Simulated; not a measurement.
# The (110) face of SnP (12-atom slab): surface electronic structure, part 3 of 3

Wanted: the bands by layer, the work function or ionisation potential, and valence spectra of the (110) face of SnP (12-atom slab).

DFT, PBEsol, plane-wave PAW, default files, scalar-relativistic (the session's first sound run).

So far, work function, upper face (eV): step 3 (relaxation) 4.29; step 4 (bands by layer) 4.24.

### Step 5. With spin–orbit coupling

This step: DFT, PBEsol, plane-wave PAW, default files, with spin-orbit coupling.

Spin–orbit coupling splits and shifts levels of heavy atoms, so the bands are solved again with spinors.

Input file input.yaml:

```yaml
crystal:
  lattice:
    - [4.0283523617, 0.0, 0.0]
    - [-3.6433160961, 4.0099089546, 0.0]
    - [0.0, 0.0, 26.5446303936]
  atoms:
    - { symbol: P, position: [0.8742256631, 0.4371128316, 0.7537837332] }
    - { symbol: Sn, position: [0.9963707094, 0.9981853547, 0.7507354753] }
    - { symbol: P, position: [0.8584623356, 0.9292311678, 0.6521059788] }
    - { symbol: Sn, position: [0.9821673423, 0.4910836711, 0.6550404195] }
    - { symbol: P, position: [0.856, 0.428, 0.551025877] }
    - { symbol: Sn, position: [1.0, 1.0, 0.551025877] }
    - { symbol: P, position: [0.856, 0.928, 0.448974123] }
    - { symbol: Sn, position: [1.0, 0.5, 0.448974123] }
    - { symbol: P, position: [0.8584623356, 0.4292311678, 0.3478940212] }
    - { symbol: Sn, position: [0.9821673423, 0.9910836711, 0.3449595805] }
    - { symbol: P, position: [0.8742256631, 0.9371128316, 0.2462162668] }
    - { symbol: Sn, position: [0.9963707094, 0.4981853547, 0.2492645247] }
kpoints:
  mp_grid: { grid: [10, 10, 1] }
  band_path:
    path:
      - [[0.5, 0.0, 0.0], [0.0, 0.0, 0.0], [0.0, 0.5, 0.0]]
      - [[0.5, 0.5, 0.0], [0.0, 0.0, 0.0], [0.5, -0.5, 0.0]]
    npoints: 15
scf:
  occupations: { method: fermi_dirac, width: 0.02 }
  n_extra_bands: 30
hamiltonian:
  xc: pbesol
  pseudopotentials: { kind: paw_fr }
output:
  forces: true
  write_potential: true
  volumetric_format: []
  fatbands: true
magnetization:
  noncollinear: true
  spin_orbit: true
```

Command:

```bash
> dft run input.yaml --threads 4 --pin off --max-ram 14336MiB --backend cpu --events-out ev --progress --plain --runs-dir out
```

Numbers of over 12 decimals in the logs are rounded to 6 here.

Log:

```text
[...]
non-collinear run that drives no moment, with spin-orbit: no starting moment large enough to seed its density (crystal.atoms[].spin), no starting occupations that ask for one, no magnetisation constraint and no magnetic field, so the semilocal B_xc is pinned to zero
Crystal: 12 atoms, lattice volume = 428.784 Å³
Basis set: ecut = 420 eV, 8369 PW (Γ), exchange–correlation on 54×80×360 points (8 copies of the dense FFT grid, shifted against one another)
Bands: 144, of which v1, the nominal top of the filled ones, is band 114 counted from 1 (113 counted from 0)
Symmetry: 4 space group operations + 4 with time reversal
[...]
k-points: 31 of 100 (time reversal used)
Projection manifold: j_resolved (fully-relativistic pseudo-atomic orbitals)
[...]
SCF iter   1: F=—  HF=-40152.315320 eV  |F-HF|=—  |Δ(HF+E_count)|=         —  Δρ=2.39e-2  dr2=4.76e0  dr2_m=0.00e0 (ungated)  ethr=3.10e-3  |M|=0.00e0 ∫|m|=0.00e0 μB  |m|>n=0.0e0 m-floor=0.0e0 τ_xc=0.0e0  β_m=1.00  ⟨swp⟩=8.7  Hψ=23991  notcnv=0  defer=195
[...]
spin=Noncollinear: LDOS preconditioning applied to the charge; magnetization (m_x, m_y, m_z) channels mix plain (no charge-response kernel on spin).
SCF iter   2: F=—  HF=-40151.196011 eV  |F-HF|=—  |Δ(HF+E_count)|=    1.12e0  Δρ=9.54e-3  dr2=5.24e-1  dr2_m=0.00e0 (ungated)  ethr=3.10e-3  |M|=0.00e0 ∫|m|=0.00e0 μB  |m|>n=0.0e0 m-floor=0.0e0 τ_xc=0.0e0  β_m=0.91  ⟨swp⟩=4.1  Hψ=9906  notcnv=0  defer=676
[...]
SCF iter   9: F=-40151.008438 eV  HF=-40151.008438 eV  |F-HF|=4.05e-8  |Δ(HF+E_count)|=   5.14e-7  Δρ=3.04e-6  dr2=8.18e-8  dr2_m=0.00e0 (ungated)  ethr=8.77e-11  |M|=0.00e0 ∫|m|=0.00e0 μB  |m|>n=0.0e0 m-floor=0.0e0 τ_xc=0.0e0  ⟨swp⟩=21.9  Hψ=47521  notcnv=0
SCF 1 converged in 9 iterations: F = -40151.008438 eV  dr2 = 8.18e-8
[...]
SCF converged after 9 iterations
Magnetization: |M| = 0.0000 μB,  M = (+0.0000, +0.0000, +0.0000) μB
Absolute magnetization: 0.0000 μB (∫|m|)
  site 0: m = (+0.0000, +0.0000, +0.0000) μB, |m| = 0.0000 μB  (R = 1.08 Å)
  site 1: m = (+0.0000, +0.0000, +0.0000) μB, |m| = 0.0000 μB  (R = 1.08 Å)
  site 2: m = (+0.0000, +0.0000, +0.0000) μB, |m| = 0.0000 μB  (R = 1.08 Å)
  site 3: m = (+0.0000, +0.0000, +0.0000) μB, |m| = 0.0000 μB  (R = 1.08 Å)
  site 4: m = (+0.0000, +0.0000, +0.0000) μB, |m| = 0.0000 μB  (R = 1.05 Å)
  site 5: m = (+0.0000, +0.0000, +0.0000) μB, |m| = 0.0000 μB  (R = 1.05 Å)
  site 6: m = (+0.0000, +0.0000, +0.0000) μB, |m| = 0.0000 μB  (R = 1.05 Å)
  site 7: m = (+0.0000, +0.0000, +0.0000) μB, |m| = 0.0000 μB  (R = 1.05 Å)
  site 8: m = (+0.0000, +0.0000, +0.0000) μB, |m| = 0.0000 μB  (R = 1.08 Å)
  site 9: m = (+0.0000, +0.0000, +0.0000) μB, |m| = 0.0000 μB  (R = 1.08 Å)
  site 10: m = (+0.0000, +0.0000, +0.0000) μB, |m| = 0.0000 μB  (R = 1.08 Å)
  site 11: m = (+0.0000, +0.0000, +0.0000) μB, |m| = 0.0000 μB  (R = 1.08 Å)
Free energy (F): -40151.008438 eV
[...]
Internal energy: -40151.001816 eV  (E = F + TS)
E sigma→0 (E₀):  -40151.005127 eV
Entropy (-TS):   -0.006622 eV (-0.552 meV/atom)
Fermi energy:    4.413688 eV
[...]
--- Forces (eV/Å), atoms counted from 1 ---
  atom   1  P      0.02018544     0.01834005     0.08284224
  atom   2  Sn    -0.02262053    -0.02055252    -0.05289207
  atom   3  P     -0.01147471    -0.01042567     0.01331884
  atom   4  Sn     0.02409200     0.02188947    -0.04158516
  atom   5  P      0.23697537     0.21531067    -0.13370367
  atom   6  Sn    -0.24716483    -0.22456859    -0.14313121
  atom   7  P      0.23697537     0.21531067     0.13370367
  atom   8  Sn    -0.24716483    -0.22456859     0.14313121
  atom   9  P     -0.01147471    -0.01042567    -0.01331884
  atom  10  Sn     0.02409200     0.02188947     0.04158516
  atom  11  P      0.02018544     0.01834005    -0.08284224
  atom  12  Sn    -0.02262053    -0.02055252     0.05289207
  max |Σ_I F_I| component: 1.45e-5 eV/Å
--- Band table (eV; the first three rows and the last of 31) ---
  k-point 0: bands = [... 110 lower, 3.0881, 3.0881, 3.3813, 3.3813, 3.7771, 3.7771, 4.5659, 4.5659, ... 26 higher]
  k-point 1: bands = [... 110 lower, 3.1701, 3.2050, 3.7676, 3.8036, 3.8766, 3.8835, 4.6608, 4.6833, ... 26 higher]
  k-point 2: bands = [... 110 lower, 3.3275, 3.3300, 4.1567, 4.2136, 4.4738, 4.5380, 4.9557, 5.0006, ... 26 higher]
  k-point 30: bands = [... 110 lower, 2.0528, 2.0528, 2.6304, 2.6304, 3.5274, 3.5274, 4.4250, 4.4250, ... 26 higher]
```

It took 19 min on 4 threads of Arm Neoverse V1, shared host; peak memory 5.9 GiB; 78 min of CPU time.

This step gave:

| Property | Result |
| --- | --- |
| free energy | -40151.0084 eV |
| energy at zero smearing | -40151.0051 eV |
| smearing term TS | 0.006622 eV |
| Fermi energy | 4.414 eV |
| work function, upper face | 4.249 eV |
| work function, lower face | 4.249 eV |

Electronic bands along the path, in eV, zero at the Fermi level; # counts the bands kept:

```tsv
point	#29	#30	#31	#32	#33	#34	#35	#36
(½,0)	-1.78	-1.78	-0.89	-0.89	0.01	0.01	0.71	0.71
Γ	-1.03	-1.03	-0.64	-0.64	0.15	0.15	0.76	0.76
(0,½)	0.58	0.58	0.59	0.59	0.84	0.84	0.89	0.89
jump to (½,½)	0.58	0.58	0.59	0.59	0.84	0.84	0.89	0.89
Γ	-1.03	-1.03	-0.64	-0.64	0.15	0.15	0.76	0.76
(½,−½)	0.58	0.58	0.59	0.59	0.84	0.84	0.89	0.89
```

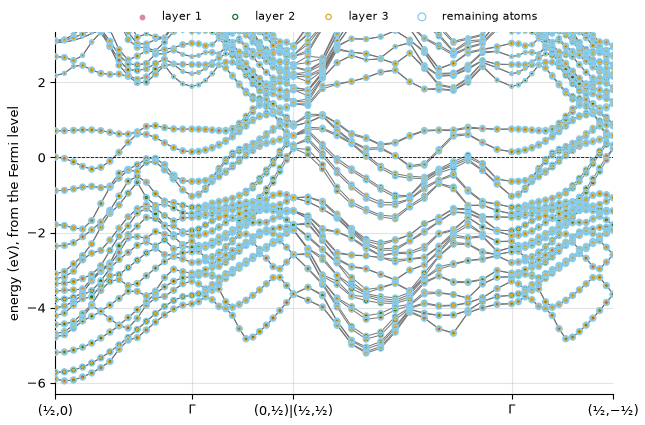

Electronic bands along the path; dots are coloured as in the legend, and their area grows with the weight.

Side by side:

```tsv
quantity	this run	base run	difference
work function, upper face (eV)	4.2493	4.2444	0.00490
work function, lower face (eV)	4.2493	4.2444	0.00490
```

Of the bands kept, 10 cross the Fermi level on this path (spinor bands, one electron each).

### Step 6. Spin texture

With spinors each state has a spin direction, which spin-resolved photoemission measures; a small grid round the zone centre shows its winding.

Edit input.yaml of step 5 so:

```diff
@@ -22,5 +22,12 @@
     path:
-      - [[0.5, 0.0, 0.0], [0.0, 0.0, 0.0], [0.0, 0.5, 0.0]]
-      - [[0.5, 0.5, 0.0], [0.0, 0.0, 0.0], [0.5, -0.5, 0.0]]
-    npoints: 15
+      - [-0.2564529, -0.023338, 0.0]
+      - [-0.1923397, -0.0813232, 0.0]
+      - [-0.1282264, -0.1393084, 0.0]
+      - [-0.0641132, -0.1972936, 0.0]
+      - [0.0, -0.2552787, 0.0]
+      - [0.0641132, -0.3132639, 0.0]
+      # [... 73 more points ...]
+      - [0.1923397, 0.0813232, 0.0]
+      - [0.2564529, 0.023338, 0.0]
+    npoints: 1
 scf:
```

Log:

```text
[...]
Crystal: 12 atoms, lattice volume = 428.784 Å³
Basis set: ecut = 420 eV, 8369 PW (Γ), exchange–correlation on 54×80×360 points (8 copies of the dense FFT grid, shifted against one another)
Bands: 144, of which v1, the nominal top of the filled ones, is band 114 counted from 1 (113 counted from 0)
Symmetry: 4 space group operations + 4 with time reversal
[...]
k-points: 31 of 100 (time reversal used)
Projection manifold: j_resolved (fully-relativistic pseudo-atomic orbitals)
[...]
SCF iter   1: F=—  HF=-40152.315320 eV  |F-HF|=—  |Δ(HF+E_count)|=         —  Δρ=2.39e-2  dr2=4.76e0  dr2_m=0.00e0 (ungated)  ethr=3.10e-3  |M|=0.00e0 ∫|m|=0.00e0 μB  |m|>n=0.0e0 m-floor=0.0e0 τ_xc=0.0e0  β_m=1.00  ⟨swp⟩=8.7  Hψ=23991  notcnv=0  defer=195
[...]
SCF iter   9: F=-40151.008438 eV  HF=-40151.008438 eV  |F-HF|=4.05e-8  |Δ(HF+E_count)|=   5.14e-7  Δρ=3.04e-6  dr2=8.18e-8  dr2_m=0.00e0 (ungated)  ethr=8.77e-11  |M|=0.00e0 ∫|m|=0.00e0 μB  |m|>n=0.0e0 m-floor=0.0e0 τ_xc=0.0e0  ⟨swp⟩=21.9  Hψ=47521  notcnv=0
SCF 1 converged in 9 iterations: F = -40151.008438 eV  dr2 = 8.18e-8
[...]
SCF converged after 9 iterations
Magnetization: |M| = 0.0000 μB,  M = (+0.0000, +0.0000, +0.0000) μB
Absolute magnetization: 0.0000 μB (∫|m|)
  site 0: m = (+0.0000, +0.0000, +0.0000) μB, |m| = 0.0000 μB  (R = 1.08 Å)
  site 1: m = (+0.0000, +0.0000, +0.0000) μB, |m| = 0.0000 μB  (R = 1.08 Å)
  site 2: m = (+0.0000, +0.0000, +0.0000) μB, |m| = 0.0000 μB  (R = 1.08 Å)
  site 3: m = (+0.0000, +0.0000, +0.0000) μB, |m| = 0.0000 μB  (R = 1.08 Å)
  site 4: m = (+0.0000, +0.0000, +0.0000) μB, |m| = 0.0000 μB  (R = 1.05 Å)
  site 5: m = (+0.0000, +0.0000, +0.0000) μB, |m| = 0.0000 μB  (R = 1.05 Å)
  site 6: m = (+0.0000, +0.0000, +0.0000) μB, |m| = 0.0000 μB  (R = 1.05 Å)
  site 7: m = (+0.0000, +0.0000, +0.0000) μB, |m| = 0.0000 μB  (R = 1.05 Å)
  site 8: m = (+0.0000, +0.0000, +0.0000) μB, |m| = 0.0000 μB  (R = 1.08 Å)
  site 9: m = (+0.0000, +0.0000, +0.0000) μB, |m| = 0.0000 μB  (R = 1.08 Å)
  site 10: m = (+0.0000, +0.0000, +0.0000) μB, |m| = 0.0000 μB  (R = 1.08 Å)
  site 11: m = (+0.0000, +0.0000, +0.0000) μB, |m| = 0.0000 μB  (R = 1.08 Å)
Free energy (F): -40151.008438 eV
[...]
Internal energy: -40151.001816 eV  (E = F + TS)
E sigma→0 (E₀):  -40151.005127 eV
Entropy (-TS):   -0.006622 eV (-0.552 meV/atom)
Fermi energy:    4.413688 eV
[...]
--- Forces (eV/Å), atoms counted from 1 ---
  atom   1  P      0.02018544     0.01834005     0.08284224
  atom   2  Sn    -0.02262053    -0.02055252    -0.05289207
  atom   3  P     -0.01147471    -0.01042567     0.01331884
  atom   4  Sn     0.02409200     0.02188947    -0.04158516
  atom   5  P      0.23697537     0.21531067    -0.13370367
  atom   6  Sn    -0.24716483    -0.22456859    -0.14313121
  atom   7  P      0.23697537     0.21531067     0.13370367
  atom   8  Sn    -0.24716483    -0.22456859     0.14313121
  atom   9  P     -0.01147471    -0.01042567    -0.01331884
  atom  10  Sn     0.02409200     0.02188947     0.04158516
  atom  11  P      0.02018544     0.01834005    -0.08284224
  atom  12  Sn    -0.02262053    -0.02055252     0.05289207
  max |Σ_I F_I| component: 1.45e-5 eV/Å
--- Band table (eV; the first three rows and the last of 31) ---
  k-point 0: bands = [... 110 lower, 3.0881, 3.0881, 3.3813, 3.3813, 3.7771, 3.7771, 4.5659, 4.5659, ... 26 higher]
  k-point 1: bands = [... 110 lower, 3.1701, 3.2050, 3.7676, 3.8036, 3.8766, 3.8835, 4.6608, 4.6833, ... 26 higher]
  k-point 2: bands = [... 110 lower, 3.3275, 3.3300, 4.1567, 4.2136, 4.4738, 4.5380, 4.9557, 5.0006, ... 26 higher]
  k-point 30: bands = [... 110 lower, 2.0528, 2.0528, 2.6304, 2.6304, 3.5274, 3.5274, 4.4250, 4.4250, ... 26 higher]
```

The job ended after 23 min (4 threads; peak memory 6.2 GiB; 1.5 h of CPU time).

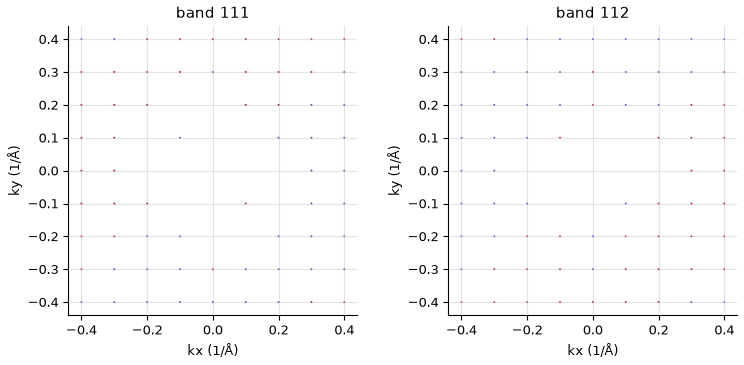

Spin of the bands with the largest spin expectation: arrows in the plane, colour for the normal part (red up, blue down).

Over the map, band 111 has a mean tangential spin of +0.00, a mean radial spin of +0.00 and a mean |σz| of 0.98, mostly out of the plane. Bands are counted by energy, so a crossing mixes characters, and in degenerate pairs only the sum is defined.

### Step 7. Another try

In this try the input is made faulty on purpose, to show what that does.

This step: DFT, PBEsol, plane-wave PAW, default files, scalar-relativistic; changed: crystal.lattice = [[7.6124826, 0.0, 0.0], [-6.88486952, 7.57762961, 0.0], [0.0, 0.0, 50.16208087]], scf.max_iter = 60.

The cell differs from the one that the last finished run ended in (a 4.028 → 7.612 Å, b 5.418 → 10.238 Å, c 26.545 → 50.162 Å).

Input file input.yaml:

```yaml
crystal:
  lattice:
    - [7.6124826, 0.0, 0.0]
    - [-6.88486952, 7.57762961, 0.0]
    - [0.0, 0.0, 50.16208087]
  atoms:
    - { symbol: P, position: [0.8742256631, 0.4371128316, 0.7537837332] }
    - { symbol: Sn, position: [0.9963707094, 0.9981853547, 0.7507354753] }
    - { symbol: P, position: [0.8584623356, 0.9292311678, 0.6521059788] }
    - { symbol: Sn, position: [0.9821673423, 0.4910836711, 0.6550404195] }
    - { symbol: P, position: [0.856, 0.428, 0.551025877] }
    - { symbol: Sn, position: [1.0, 1.0, 0.551025877] }
    - { symbol: P, position: [0.856, 0.928, 0.448974123] }
    - { symbol: Sn, position: [1.0, 0.5, 0.448974123] }
    - { symbol: P, position: [0.8584623356, 0.4292311678, 0.3478940212] }
    - { symbol: Sn, position: [0.9821673423, 0.9910836711, 0.3449595805] }
    - { symbol: P, position: [0.8742256631, 0.9371128316, 0.2462162668] }
    - { symbol: Sn, position: [0.9963707094, 0.4981853547, 0.2492645247] }
kpoints:
  mp_grid: { grid: [10, 10, 1] }
scf:
  occupations: { method: fermi_dirac, width: 0.02 }
  n_extra_bands: 15
  max_iter: 60
hamiltonian:
  xc: pbesol
  pseudopotentials: { kind: paw }
output:
  forces: true
  write_potential: true
  volumetric_format: []
  dos:
    projected: true
    de: 0.05
    e_range: [-30, 12]
    method: { smearing: { sigma: 0.12, scheme: gaussian } }
```

Log:

```text
scf.n_extra_bands = 15 over 57 filled bands (N_el = 114.0): the run solves 72 bands
Engine: dft, aarch64-unknown-linux-gnu
Pseudopotentials: kind: paw
Pseudopotential: P, paw, valence charge 5, recommended cutoff 420 eV (normal), P.paw
Pseudopotential: Sn, paw, valence charge 14, recommended cutoff 420 eV (normal), Sn.paw
Functional definition: PBEsol
  exchange = pbesol_x
  correlation = pbesol_c
Crystal: 12 atoms, lattice volume = 2893.578 Å³
Basis set: ecut = 420 eV, 56605 PW (Γ), exchange–correlation on 108×144×720 points (8 copies of the dense FFT grid, shifted against one another)
Bands: 72, of which v1, the nominal top of the filled ones, is band 57 counted from 1 (56 counted from 0)
Symmetry: 4 space group operations
Space group: Aem2 (ITA 39), of the structure as read, at distance tolerance 1.4e-4 Å
k-points: 31 of 100 (time reversal used)
Non-local potential: P, projectors of the file, l = 0: 2, l = 1: 2, l = 2: 2
Non-local potential: Sn, projectors of the file, l = 0: 2, l = 1: 2, l = 2: 2, l = 3: 2
PAW form: soft (Blöchl's): semilocal exchange-correlation on the pseudo side does not see the compensation charge
PAW frozen core: P, regenerated for the run's functional, and the local potential with it (the file was generated under x = pbe(κ = 0.804, μ = 0.219515), c = pbe(β = 0.066725))
PAW frozen core: Sn, regenerated for the run's functional, and the local potential with it (the file was generated under x = pbe(κ = 0.804, μ = 0.219515), c = pbe(β = 0.066725))
PAW one-centre angular grid: P, 110 points (default); XC on 64 Gauss nodes
PAW one-centre angular grid: Sn, 590 points (default); XC on 64 Gauss nodes
Initial density: superposition of atomic densities (neutral atoms: chi_scale 0, normalization atom), corrected by the library's trained network
Initial wavefunctions: pseudopotential atomic-orbital guess
Functional: x = pbesol(κ = 0.804, μ = 0.123457), c = pbesol(β = 0.046)
SCF iter   1: F=—  HF=-40099.534751 eV  |F-HF|=—  |Δ(HF+E_count)|=         —  Δρ=2.31e-2  dr2=1.22e2  ethr=1.77e-3  ⟨swp⟩=4.0  Hψ=6262  notcnv=0
preconditioner: auto → LDOS  [metal: Δε(μ)=0.000 eV  Ē_g=2.832 eV  σ=0.020 eV  W_gap=0.00  n_scr=180 (ndim 8)  ℏωp=4.5 eV  f_vac=0.591  D(μ)=182.38/eV (n_scr^D=1878)  β→1.0]
SCF iter   2: F=—  HF=-40114.308718 eV  |F-HF|=—  |Δ(HF+E_count)|=    1.48e1  Δρ=4.43e-2  dr2=4.12e2  ethr=1.77e-3  ⟨swp⟩=5.7  Hψ=7520  notcnv=0  recentre
SCF iter   3: F=—  HF=-40121.405505 eV  |F-HF|=—  |Δ(HF+E_count)|=    7.10e0  Δρ=3.07e-2  dr2=1.05e3  ethr=1.77e-3  ⟨swp⟩=5.0  Hψ=6065  notcnv=0  defer=107
SCF iter   4: F=—  HF=-40095.731765 eV  |F-HF|=—  |Δ(HF+E_count)|=    2.57e1  Δρ=2.33e-2  dr2=1.15e2  ethr=1.77e-3  ⟨swp⟩=10.1  Hψ=7790  notcnv=0  defer=3
SCF iter   5: F=—  HF=-40091.854043 eV  |F-HF|=—  |Δ(HF+E_count)|=    3.88e0  Δρ=1.98e-2  dr2=1.31e2  ethr=1.77e-3  ⟨swp⟩=8.6  Hψ=5921  notcnv=0  defer=3
SCF iter   6: F=—  HF=-40089.814617 eV  |F-HF|=—  |Δ(HF+E_count)|=    2.04e0  Δρ=1.36e-2  dr2=5.94e1  ethr=1.77e-3  ⟨swp⟩=7.4  Hψ=6369  notcnv=0  defer=6
SCF iter   7: F=—  HF=-40089.417666 eV  |F-HF|=—  |Δ(HF+E_count)|=   3.97e-1  Δρ=9.72e-3  dr2=2.83e1  ethr=1.77e-3  ⟨swp⟩=3.5  Hψ=3412  notcnv=0  defer=2
SCF iter   8: F=—  HF=-40089.566341 eV  |F-HF|=—  |Δ(HF+E_count)|=   1.49e-1  Δρ=1.18e-2  dr2=5.02e1  ethr=1.77e-3  ⟨swp⟩=2.6  Hψ=3068  notcnv=0  defer=3
SCF iter   9: F=—  HF=-40089.298556 eV  |F-HF|=—  |Δ(HF+E_count)|=   2.68e-1  Δρ=6.72e-3  dr2=8.17e0  ethr=1.77e-3  ⟨swp⟩=2.0  Hψ=2751  notcnv=0
SCF iter  10: F=—  HF=-40089.382717 eV  |F-HF|=—  |Δ(HF+E_count)|=   8.42e-2  Δρ=7.89e-3  dr2=2.45e1  ethr=1.77e-3  ⟨swp⟩=7.6  Hψ=6220  notcnv=0  defer=17  recentre
SCF iter  11: F=—  HF=-40089.233398 eV  |F-HF|=—  |Δ(HF+E_count)|=   1.49e-1  Δρ=3.45e-3  dr2=3.27e0  ethr=1.77e-3  ⟨swp⟩=1.5  Hψ=2417  notcnv=0
SCF iter  12: F=—  HF=-40089.353034 eV  |F-HF|=—  |Δ(HF+E_count)|=   1.20e-1  Δρ=6.77e-3  dr2=1.68e1  ethr=1.77e-3  ⟨swp⟩=2.9  Hψ=2907  notcnv=0  defer=4  recentre
SCF iter  13: F=—  HF=-40089.214150 eV  |F-HF|=—  |Δ(HF+E_count)|=   1.39e-1  Δρ=3.11e-3  dr2=1.64e0  ethr=1.77e-3  ⟨swp⟩=3.6  Hψ=3061  notcnv=0  defer=5
SCF iter  14: F=—  HF=-40089.186329 eV  |F-HF|=—  |Δ(HF+E_count)|=   2.78e-2  Δρ=1.28e-3  dr2=8.79e-1  ethr=1.44e-3  ⟨swp⟩=1.8  Hψ=2449  notcnv=0  defer=1
SCF iter  15: F=—  HF=-40089.183005 eV  |F-HF|=—  |Δ(HF+E_count)|=   3.32e-3  Δρ=5.57e-4  dr2=6.87e-2  ethr=7.71e-4  ⟨swp⟩=1.9  Hψ=2392  notcnv=0  defer=1
```

It took 4.9 min on 4 threads; peak memory 7.6 GiB.

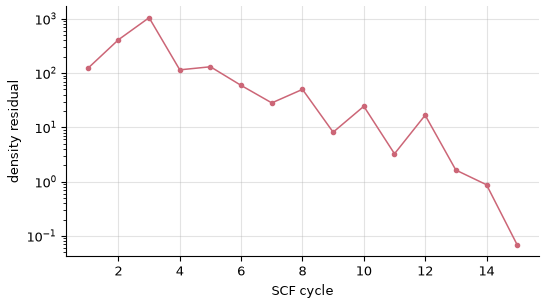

Residual by cycle in this run.

The run was cut off at its time limit.

After 15 cycles the residual stands at 0.069.

The fault put into the input: a lattice typed in bohr (crystal.lattice).

### Step 8. What came out

```json
{"work function": "4.24 eV"}
```

In words: The Fermi level of the (110) face of SnP (12-atom slab) lies 4.24 eV below the vacuum. These regions are too coarse for a count of the upper face's surface states. At 21.2 eV the valence spectrum has its highest listed peaks within 10.8 eV at 1.9 eV (P 3p), 2.6 eV (P 3p), 3.2 eV (Sn 5p), 4.0 eV (Sn 5p) and 10.4 eV (Sn 5p). At 1486.7 eV the valence spectrum has its highest listed peaks within 13 eV at 1.9 eV (mixed, Sn 5p leading), 2.6 eV (mixed, Sn 5p leading), 6.9 eV (Sn 5s), 7.5 eV (Sn 5s) and 10.4 eV (P 3s), and the deeper Sn 4d line at 21.4 eV is higher still (without the spin–orbit splitting that a measurement shows). The shell named is the one with most of the intensity, cross sections included, not always the one with most states there. In the main run, from 1486.7 eV towards hard X-rays the Sn 5s share grows by 10 points, as its cross section falls more slowly with photon energy than those of the shells it gains on. With spin-orbit coupling on, the work function stays within 0.02 eV. Semilocal functionals put filled localised shells such as Sn 4d too near the top of the filled states. The slab's own atoms span 13.5 Å, so bulk bands appear as a few quantum-well levels, and states of the two faces can mix.

[Logs are printed without paths, hosts, clocks, repeated set-up lines and the standing remarks that a program may print on its own settings, such as how far it seeks lower states.]

[Hosts, paths, dates, database ids (printed as entryN), source tags and the programs' standing remarks are cut or masked in the printed files.]

[Maps of the electrostatic potential energy from the program leave out the sawtooth potential of an applied field or a dipole correction, so their vacuum need not be flat; work functions include it.]
